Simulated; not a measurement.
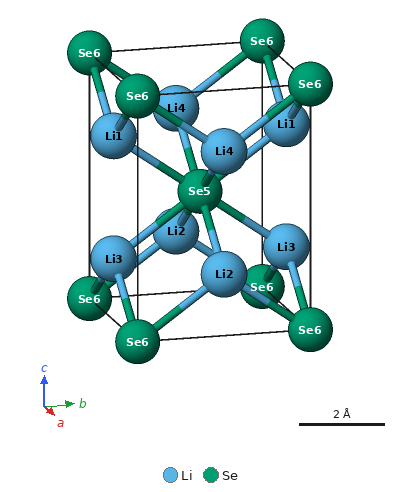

**Figure 1.** The structure as given in the input (ball-and-stick view of the cell of the calculation, seen slightly off an axis; atoms are numbered from 1 in the order of the input).

# Run report: Li₂Se, single-point calculation

The run: single-point calculation of Li₂Se (Fm-3m, 6 atoms in the cell). Method and program: DFT PBE, scalar-relativistic, plane waves, PAW, no spin polarisation.

The structure derives from a Materials Project entry. It belongs to a series of runs on one base structure; here: band edges sought over the zone. Figures and captions count atoms from 1; the log counts them from 0 in places.

The input:
```yaml
crystal:
  lattice:
    - [3.003060322, 3.003060322, 0.0]
    - [-3.003060322, 3.003060322, 0.0]
    - [0.0, 0.0, 6.0061206439]
  atoms:
    - { symbol: Li, position: [0.5, 0.0, 0.75] }
    - { symbol: Li, position: [1.0, 0.5, 0.25] }
    - { symbol: Li, position: [0.5, 0.0, 0.25] }
    - { symbol: Li, position: [0.0, 0.5, 0.75] }
    - { symbol: Se, position: [0.5, 0.5, 0.5] }
    - { symbol: Se, position: [0.0, 0.0, 0.0] }
basis:
  ecutwfc: 420
kpoints:
  mp_grid: { grid: [6, 6, 4] }
  band_path: { path: [VBM, CBM], npoints: 2 }
hamiltonian:
  xc: pbe
scf:
  occupations: { method: gaussian, width: 0.02 }
output:
  forces: true
  stress: true
  eigenvalues: true
checkpoint:
  read: start.run
  write: ck
  compress: false
  write_wavefunctions: false
  write_every: 100000
```

Command:
```bash
dft run input.yaml --threads 1 --pin off --max-ram 2560MiB --backend cpu --events-out ev --progress --plain --runs-dir out
```

Log:
```
Engine: dft, x86_64-unknown-linux-gnu
Pseudopotentials: kind: paw
Pseudopotential: Li, paw, valence charge 3, recommended cutoff 420 eV (normal), Li.paw
Pseudopotential: Se, paw, valence charge 16, recommended cutoff 420 eV (normal), Se.paw
Functional definition: PBE
  parameter kappa = 0.804
  parameter beta = 0.06672455060314922
  exchange = pbe_x(kappa = kappa, mu = beta*pi^2/3)
  correlation = pbe_c(beta = beta)
Crystal: 6 atoms, lattice volume = 108.331 Å³
Basis set: ecut = 420 eV, 2101 PW (Γ), exchange–correlation on 60×60×90 points (8 copies of the dense FFT grid, shifted against one another)
Bands: 28, of which v1, the nominal top of the filled ones, is band 22 counted from 1 (21 counted from 0)
Symmetry: 32 space group operations
Space group: Fm-3m (ITA 225), of the structure as read, at distance tolerance 4.8e-5 Å
k-points: 30 of 144
Non-local potential: Li, projectors of the file, l = 0: 3, l = 1: 2, l = 2: 1
Non-local potential: Se, projectors of the file, l = 0: 2, l = 1: 2, l = 2: 3, l = 3: 1
PAW form: soft (Blöchl's): semilocal exchange-correlation on the pseudo side does not see the compensation charge
PAW one-centre angular grid: Li, 110 points (default); XC on 64 Gauss nodes
PAW one-centre angular grid: Se, 590 points (default); XC on 64 Gauss nodes
Initial density: read from a saved state, or passed on in memory by an earlier SCF of this step, an earlier step, the calling program or the single point that the run made first
Initial wavefunctions: pseudopotential atomic-orbital guess
Functional: x = pbe(κ = 0.804, μ = 0.2195149727645171), c = pbe(β = 0.06672455060314922)
iter 1 solved again at ethr=4.27e-7 eV; its pass at ethr=3.10e-3 eV (dr2=1.88e-4 eV) is discarded
SCF iter   1: F=—  HF=-11764.532047 eV  |F-HF|=—  |Δ(HF+E_count)|=         —  Δρ=1.26e-6  dr2=1.24e-9  ethr=4.27e-7  ⟨swp⟩=2.6  Hψ=5015  notcnv=0
eigensolver tolerance schedule: the retry pair's looser diagonalisation over-reported the residual by 150911.48 of it (diagonalisation noise at an unbounded share of the residual, at the tolerance the schedule requests for it); recorded, not acted on — ethr = c·dr2/N_el stays at c = 1.0e-1
preconditioner: auto → Resta (q_TF=auto, 2.348 Å⁻¹)  ε∞=3.1  [insulator: Δε(μ)=2.981 eV  Ē_g=9.808 eV  σ=0.020 eV  W_gap=1.00  n_scr=28 (ndim 8)  ℏωp=14.3 eV  f_vac=0.047  D(μ)=0.00/eV (n_scr^D=0)  ε∞_Penn≈3.1]
SCF iter   2: F=—  HF=-11764.532047 eV  |F-HF|=—  |Δ(HF+E_count)|=   2.48e-7  Δρ=6.53e-7  dr2=4.75e-10  ethr=2.83e-12  ⟨swp⟩=5.7  Hψ=3452  notcnv=0
SCF iter   3: F=-11764.532047 eV  HF=-11764.532047 eV  |F-HF|=1.46e-11  |Δ(HF+E_count)|=  3.64e-11  Δρ=4.24e-7  dr2=1.91e-10  ethr=1.08e-12  ⟨swp⟩=1.1  Hψ=1865  notcnv=0
SCF 1 converged in 3 iterations: F = -11764.532047 eV  dr2 = 1.91e-10
  greatest PAW one-centre occupation: 1.000 electrons in one spin orbital (limit 2), on the Se atom at site 5 (counted from 0), in its partial waves of l = 2
NSCF: frozen V_eff on 40 k-points
NSCF: frozen V_eff on 40 k-points
NSCF: frozen V_eff on 40 k-points
NSCF: frozen V_eff on 40 k-points
NSCF: frozen V_eff on 3 k-points
NSCF: frozen V_eff on 12 k-points
NSCF: frozen V_eff on 10 k-points
NSCF: frozen V_eff on 10 k-points
NSCF: frozen V_eff on 10 k-points
NSCF: frozen V_eff on 10 k-points
NSCF: frozen V_eff on 3 k-points
SCF converged after 3 iterations
Free energy (F): -11764.532047 eV
Harris-Foulkes:  -11764.532047 eV  (|F-HF|=1.46e-11)
Internal energy: -11764.532047 eV  (E = F + TS)
E sigma→0 (E₀):  -11764.532047 eV
Fermi energy:    4.891929 eV
--- Per-component energies (eV) ---
  E_band       = -1180.493329
  E_kinetic    = 328.341730
  E_local      = -6041.576087  (includes V_loc(G=0)·N_el)
  E_nonlocal   = -1325.725605
  E_hartree    = 2862.673699
  E_xc         = -254.227288
  E_vxc        = -255.523407  (∫ρ·V_xc dr)
  E_paw        = -3905.985215  (= ΣΔE_a)
  E_vpaw       = 388.644296  (= ΣTr[D̂ρ^β])
  E_aug_tail   = -0.000872  (compensation charges beyond the density's cutoff)
  E_ewald      = -3428.032410
  E_smearing   = -0.000000  (= −TS)
  E_closure    = 0.000000  (closes the sum)
  Σ components = -11764.532047   (vs F -11764.532047, Δ=0.00e0)
--- Forces (eV/Å), atoms counted from 1 ---
  atom   1  Li    -0.00000000    -0.00000000    -0.00000000
  atom   2  Li    -0.00000000    -0.00000000     0.00000000
  atom   3  Li    -0.00000000     0.00000000     0.00000000
  atom   4  Li    -0.00000000     0.00000000     0.00000000
  atom   5  Se    -0.00000000     0.00000000     0.00000000
  atom   6  Se    -0.00000000     0.00000000     0.00000000
  max |Σ_I F_I| component: 3.82e-17 eV/Å
--- Stress (GPa, compression-positive) ---
        0.006813       0.000000       0.000000
        0.000000       0.006813       0.000000
        0.000000       0.000000       0.001329
  P = ⅓ Tr σ = 0.0050 GPa (0.050 kbar)
--- Band table (eV; the first three rows and the last of 30) ---
  k-point 0: bands = ["-42.1857", "-42.1844", "-42.1844", "-42.1843", "-42.1842", "-42.1842", "-42.1803", "-42.1802", "-42.1802", "-42.1801", "-41.2985", "-41.2901", "-41.2807", "-41.2748", "-7.9897", "-7.5175", "1.1265", "1.9695", "1.9695", "3.4013", "3.4013", "3.4013", "6.3825", "6.7793", "9.0294", "9.0294", "9.0295", "9.5679"]
  k-point 1: bands = ["-42.1855", "-42.1845", "-42.1843", "-42.1843", "-42.1842", "-42.1842", "-42.1803", "-42.1802", "-42.1802", "-42.1801", "-41.2973", "-41.2913", "-41.2798", "-41.2756", "-7.9255", "-7.5921", "1.3432", "2.1318", "2.1318", "2.8428", "3.1229", "3.1229", "6.7786", "7.4337", "9.1076", "9.4886", "9.5379", "9.5379"]
  k-point 2: bands = ["-42.1850", "-42.1850", "-42.1843", "-42.1843", "-42.1843", "-42.1843", "-42.1802", "-42.1802", "-42.1801", "-42.1801", "-41.2943", "-41.2943", "-41.2777", "-41.2777", "-7.7639", "-7.7639", "1.9627", "1.9627", "2.5740", "2.5740", "2.5740", "2.5740", "7.6344", "7.6344", "9.2975", "9.2975", "10.7699", "10.7699"]
  k-point 29: bands = ["-42.1850", "-42.1850", "-42.1850", "-42.1850", "-42.1842", "-42.1842", "-42.1802", "-42.1802", "-42.1802", "-42.1802", "-41.2854", "-41.2854", "-41.2854", "-41.2854", "-7.5104", "-7.5104", "1.5049", "1.5049", "1.5049", "1.5049", "1.6540", "1.6540", "8.5560", "8.5560", "9.7856", "9.7856", "11.4337", "11.4337"]
```

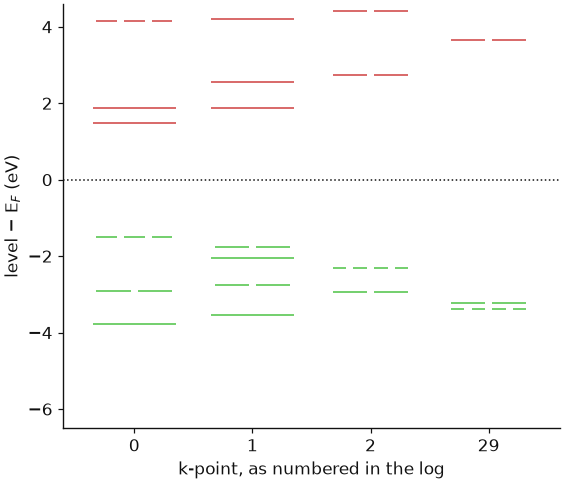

**Figure 2.** Kohn–Sham levels near the Fermi level (dotted) at the few k-points that the log prints; levels within 0.02 eV of each other stand side by side. Among these points the highest filled and lowest empty levels are 2.98 eV apart, which is the gap on the mesh.

Key numbers:

```tsv
quantity	value
outcome	converged
space group (tolerance 0.01 Å)	Fm-3m (225)
electrons treated	44
free energy	−11764.5320 eV
Fermi energy	4.892 eV
gap on the k-point mesh	2.98 eV
gap on the band path	2.98 eV
pressure	0.00 GPa
largest force (length of the vector)	under 0.001 eV/Å
hardware	1 thread of Intel Xeon (Granite Rapids), 64 GiB of memory available, shared host
wall time	8.3 s
peak memory	0.43 GiB
```
